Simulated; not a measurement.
# Bands of AgI along high-symmetry lines by PBE and RPBE

AgI in the hexagonal space group P6₃mc, a = 4.590 Å and c = 7.520 Å. The same cell and path were run with PBE and RPBE. Each set has its zero at its own valence-band top.

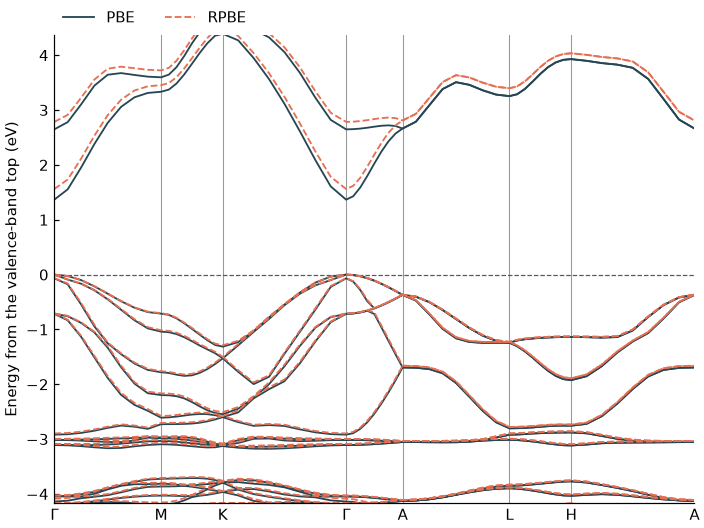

```
functional  gap on the path (eV)  smallest vertical gap (eV)  valence top  conduction bottom
       PBE                  1.37                        1.37            Γ                  Γ
      RPBE                  1.56                        1.56            Γ                  Γ
```

RPBE gives the widest gap on this path, 1.56 eV, and PBE the narrowest, 1.37 eV: 0.19 eV apart. Both band edges stay at the same points. The run leaves out spin–orbit coupling, which for I splits and shifts bands noticeably.

Values given without a source come from calculations.

Run times and hardware (AgI, 4 atoms, k-mesh 9×9×4, cutoff 420 eV), all on 2 threads of AMD EPYC 9R45 (Zen 5), shared host:

| run | level | dense mesh | wall time |
| --- | --- | --- | --- |
| relaxation of atoms | PBE | – | 12 s |
| SCF, dense-mesh levels and bands, from a saved state | PBE | 18×18×8 | 18 s |
| SCF | RPBE | – | 3 s |
| SCF, dense-mesh levels and bands, from a saved state | RPBE | 18×18×8 | 16 s |
